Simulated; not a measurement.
**Single-point calculation of PtS2**

PtS2 (P-3m1, 3 atoms in the cell), computed with DFT PBE, scalar-relativistic, plane waves, PAW; levels and slopes on a dense k mesh at the converged density, no spin polarisation.

The structure derives from an entry of the Crystallography Open Database. Figures and captions count atoms from 1; the log counts them from 0 in places.

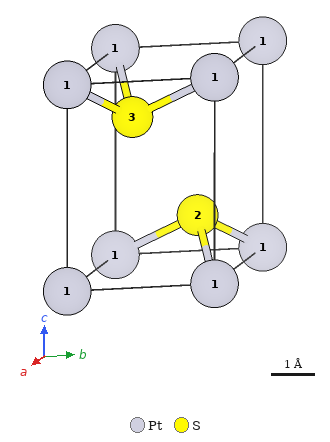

Figure 1. The structure (ball-and-stick view of the cell of the calculation, seen slightly off an axis; atoms are numbered from 1 in the order of the input). Near neighbours in the crystal (not all of them lie inside the picture): Pt has 6 S at 2.34 Å; S has 3 Pt at 2.34 Å.

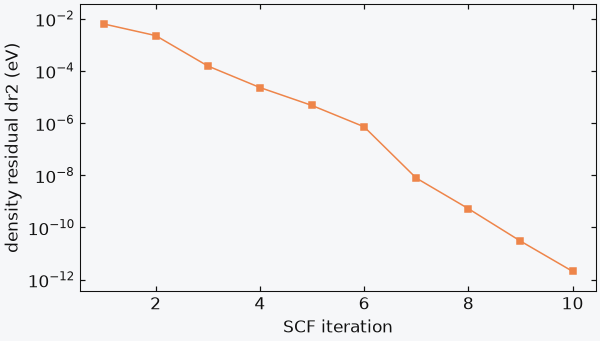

Figure 2. Convergence of the self-consistent field: density residual dr2 against the SCF iteration. The residual falls at every step.

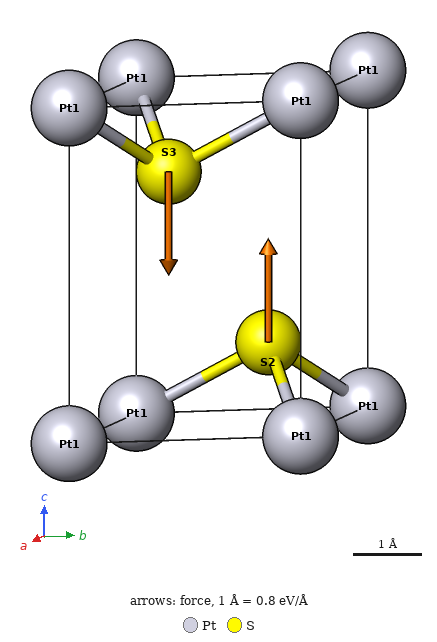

Figure 3. Forces on the atoms as orange arrows (ball-and-stick view of the cell of the calculation, seen slightly off an axis; atoms are numbered from 1 in the order of the input). The largest act on S2, S3 (1.26 eV/Å). The geometry is not a stationary point of this energy.

These pictures come from the run below.

Input file:
```yaml
crystal:
  lattice:
    - [3.5432, 0.0, 0.0]
    - [-1.7716, 3.06850121, 0.0]
    - [0.0, 0.0, 5.0388]
  atoms:
    - { symbol: Pt, position: [0.0, 0.0, 0.0] }
    - { symbol: S, position: [0.33333333, 0.66666667, 0.227] }
    - { symbol: S, position: [0.66666667, 0.33333333, 0.773] }
basis:
  ecutwfc: 420
kpoints:
  mp_grid: { grid: [18, 18, 8] }
hamiltonian:
  xc: pbe
scf:
  occupations: { method: gaussian, width: 0.05 }
output:
  forces: true
  eigenvalues: true
  eigenstates:
    nscf_kmesh: { grid: [24, 24, 16] }
    top_band: c6
    de_dk: true
    localisation: true
  stress: true
checkpoint:
  write: ck
  compress: false
  write_wavefunctions: false
  write_every: 100000
```

Launch command:
```bash
dft run input.yaml --threads 2 --pin off --max-ram 5120MiB --backend cpu --events-out ev --progress --plain --runs-dir out
```

Log:
```
Engine: dft, x86_64-unknown-linux-gnu
Pseudopotentials: kind: paw
Pseudopotential: Pt, paw, valence charge 18, recommended cutoff 420 eV (normal), Pt.paw
Pseudopotential: S, paw, valence charge 6, recommended cutoff 420 eV (normal), S.paw
Functional definition: PBE
  parameter kappa = 0.804
  parameter beta = 0.06672455060314922
  exchange = pbe_x(kappa = kappa, mu = beta*pi^2/3)
  correlation = pbe_c(beta = beta)
Crystal: 3 atoms, lattice volume = 54.783 Å³
Basis set: ecut = 420 eV, 1043 PW (Γ), exchange–correlation on 48×48×72 points (8 copies of the dense FFT grid, shifted against one another)
Bands: 19, of which v1, the nominal top of the filled ones, is band 15 counted from 1 (14 counted from 0)
Symmetry: 12 space group operations
Space group: P-3m1 (ITA 164), of the structure as read, at distance tolerance 3.8e-5 Å
k-points: 266 of 2592
Non-local potential: Pt, projectors of the file, l = 0: 3, l = 1: 2, l = 2: 2, l = 3: 1
Non-local potential: S, projectors of the file, l = 0: 2, l = 1: 2, l = 2: 2
PAW form: soft (Blöchl's): semilocal exchange-correlation on the pseudo side does not see the compensation charge
PAW one-centre angular grid: Pt, 590 points (default); XC on 64 Gauss nodes
PAW one-centre angular grid: S, 110 points (default); XC on 64 Gauss nodes
Initial density: superposition of atomic densities (neutral atoms: chi_scale 0, normalization atom), corrected by the library's trained network
Initial wavefunctions: pseudopotential atomic-orbital guess
Functional: x = pbe(κ = 0.804, μ = 0.2195149727645171), c = pbe(β = 0.06672455060314922)
SCF iter   1: F=—  HF=-14328.057821 eV  |F-HF|=—  |Δ(HF+E_count)|=         —  Δρ=3.34e-3  dr2=6.30e-3  ethr=1.77e-3  ⟨swp⟩=5.6  Hψ=25761  notcnv=0
preconditioner: auto → Resta (q_TF=auto, 2.468 Å⁻¹)  ε∞=6.6  [insulator: Δε(μ)=0.744 eV  Ē_g=9.971 eV  σ=0.050 eV  W_gap=1.00  n_scr=20 (ndim 8)  ℏωp=23.5 eV  f_vac=0.021  D(μ)=0.00/eV (n_scr^D=0)  ε∞_Penn≈6.6]
SCF iter   2: F=—  HF=-14328.057573 eV  |F-HF|=—  |Δ(HF+E_count)|=   2.48e-4  Δρ=1.77e-3  dr2=2.25e-3  ethr=2.10e-5  ⟨swp⟩=2.1  Hψ=8770  notcnv=0
SCF iter   3: F=—  HF=-14328.057567 eV  |F-HF|=—  |Δ(HF+E_count)|=   5.44e-6  Δρ=4.93e-4  dr2=1.54e-4  ethr=7.51e-6  ⟨swp⟩=2.0  Hψ=8100  notcnv=0
SCF iter   4: F=—  HF=-14328.057557 eV  |F-HF|=—  |Δ(HF+E_count)|=   1.04e-5  Δρ=2.01e-4  dr2=2.30e-5  ethr=5.15e-7  ⟨swp⟩=2.6  Hψ=7458  notcnv=0
SCF iter   5: F=—  HF=-14328.057580 eV  |F-HF|=—  |Δ(HF+E_count)|=   2.31e-5  Δρ=7.28e-5  dr2=4.71e-6  ethr=7.67e-8  ⟨swp⟩=2.0  Hψ=7433  notcnv=0
SCF iter   6: F=—  HF=-14328.057579 eV  |F-HF|=—  |Δ(HF+E_count)|=   6.00e-7  Δρ=2.94e-5  dr2=7.18e-7  ethr=1.57e-8  ⟨swp⟩=2.1  Hψ=7412  notcnv=0
SCF iter   7: F=—  HF=-14328.057581 eV  |F-HF|=—  |Δ(HF+E_count)|=   1.93e-6  Δρ=3.70e-6  dr2=7.78e-9  ethr=2.39e-9  ⟨swp⟩=2.0  Hψ=7478  notcnv=0
SCF iter   8: F=—  HF=-14328.057581 eV  |F-HF|=—  |Δ(HF+E_count)|=   2.14e-8  Δρ=9.39e-7  dr2=5.23e-10  ethr=2.59e-11  ⟨swp⟩=2.0  Hψ=7981  notcnv=0
SCF iter   9: F=—  HF=-14328.057581 eV  |F-HF|=—  |Δ(HF+E_count)|=   1.11e-9  Δρ=2.07e-7  dr2=2.99e-11  ethr=1.74e-12  ⟨swp⟩=2.0  Hψ=7788  notcnv=0
SCF iter  10: F=-14328.057581 eV  HF=-14328.057581 eV  |F-HF|=5.46e-12  |Δ(HF+E_count)|=  6.37e-11  Δρ=5.82e-8  dr2=2.07e-12  ethr=1.00e-12  ⟨swp⟩=6.0  Hψ=22559  notcnv=0
SCF 1 converged in 10 iterations: F = -14328.057581 eV  dr2 = 2.07e-12
  greatest PAW one-centre occupation: 1.000 electrons in one spin orbital (limit 2), on the Pt atom at site 0 (counted from 0), in its partial waves of l = 0
NSCF: frozen V_eff on 885 k-points
SCF converged after 10 iterations
Free energy (F): -14328.057581 eV
Harris-Foulkes:  -14328.057581 eV  (|F-HF|=5.46e-12)
Internal energy: -14328.057581 eV  (E = F + TS)
E sigma→0 (E₀):  -14328.057581 eV
Fermi energy:    11.383992 eV
--- Per-component energies (eV) ---
  E_band       = -320.279186
  E_kinetic    = 855.116516
  E_local      = -3139.942515  (includes V_loc(G=0)·N_el)
  E_nonlocal   = 255.086117
  E_hartree    = 1243.844267
  E_xc         = -457.840061
  E_vxc        = -480.233442  (∫ρ·V_xc dr)
  E_paw        = -10654.117719  (= ΣΔE_a)
  E_vpaw       = -297.994550  (= ΣTr[D̂ρ^β])
  E_aug_tail   = 0.000189  (compensation charges beyond the density's cutoff)
  E_ewald      = -2430.204375
  E_smearing   = -0.000000  (= −TS)
  E_closure    = 0.000000  (closes the sum)
  Σ components = -14328.057581   (vs F -14328.057581, Δ=0.00e0)
--- Forces (eV/Å), atoms counted from 1 ---
  atom   1  Pt     0.00000000     0.00000000     0.00000000
  atom   2  S      0.00000000    -0.00000000     1.25686657
  atom   3  S     -0.00000000     0.00000000    -1.25686657
  max |Σ_I F_I| component: 0.00e0 eV/Å
--- Stress (GPa, compression-positive) ---
       12.181963      -0.000000      -0.000000
       -0.000000      12.181963       0.000000
       -0.000000       0.000000      10.421220
  P = ⅓ Tr σ = 11.5950 GPa (115.950 kbar)
--- Band table (eV; the first three rows and the last of 266) ---
  k-point 0: bands = ["-88.5568", "-42.8295", "-42.8295", "-42.6485", "-4.6098", "-1.3517", "3.9165", "3.9165", "4.0535", "6.9794", "6.9794", "9.1794", "9.8213", "9.8213", "10.8437", "13.4286", "13.4286", "15.7403", "16.7295"]
  k-point 1: bands = ["-88.5568", "-42.8296", "-42.8296", "-42.6485", "-4.5747", "-1.4546", "3.9194", "3.9194", "4.2190", "6.9759", "6.9759", "9.1273", "9.7928", "9.7928", "10.6935", "13.4948", "13.4948", "15.7726", "17.0014"]
  k-point 2: bands = ["-88.5568", "-42.8296", "-42.8296", "-42.6485", "-4.4833", "-1.6980", "3.9265", "3.9265", "4.6361", "6.9678", "6.9678", "8.9459", "9.7258", "9.7258", "10.3781", "13.6585", "13.6585", "15.9560", "17.5765"]
  k-point 265: bands = ["-88.5563", "-42.8463", "-42.8463", "-42.6451", "-2.3066", "-2.3066", "4.4009", "4.4009", "4.4443", "6.5823", "6.5823", "7.3996", "7.4161", "9.0895", "9.0895", "13.1946", "13.1946", "18.1961", "18.8822"]
--- Fermi surface from the table of eigenstates not read: on its mesh, or on one of the eight of every second point, the electrons fill whole bands (an insulator's do; a metal wants a denser output.eigenstates.nscf_kmesh) ---
```

Key numbers:

| quantity | value |
| --- | --- |
| outcome | converged |
| space group (tolerance 0.01 Å) | P-3m1 (164) |
| electrons treated | 30 |
| free energy | −14328.0576 eV |
| Fermi energy | 11.384 eV |
| gap on the k-point mesh | 0.73 eV |
| pressure | 11.60 GPa |
| largest force (length of the vector) | 1.257 eV/Å |
| hardware | 2 threads of Intel Xeon @ 2.50GHz (Skylake/Cascade Lake), 32 GiB of memory available, shared host |
| wall time | 27 s (CPU time 52 s) |
| peak memory | 0.78 GiB |

Spin–orbit coupling is left out, which matters for Pt. The cell is under a pressure of 11.6 GPa at this level, so it is not at its equilibrium volume.
